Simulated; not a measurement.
# NbP: density of states by element and shell

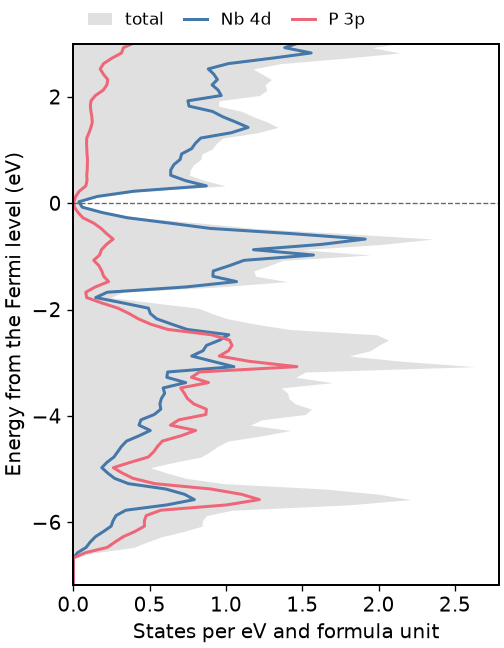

NbP, tetragonal, space group I4₁md (No. 109); a = 3.350 Å and c = 11.480 Å. An r²SCAN calculation by the program (a plane-wave cutoff of 500 eV and 10 × 10 × 10 k-points); the density of states was taken on 18 × 18 × 18 k-points. Zero is the Fermi level.

At the Fermi level the density of states is 0.048 states per eV and formula unit, mostly Nb 4d (86 %). That is read off the smoothed curve; the run's unsmoothed value, 0.041, hangs more on the mesh. So few states mark a semimetal, or a semiconductor whose gap r²SCAN closes. The highest peak of filled states in the plot, at about −3.1 eV, is a mix of P 3p (54 %) and Nb 4d (42 %).

The run (SCF, bands and DOS, r2SCAN, NbP, 4 atoms, k-mesh 10×10×10, cutoff 500 eV, dense mesh 18×18×18) took 49 s on 2 threads of Intel Xeon Platinum 8488C (Sapphire Rapids), shared host.
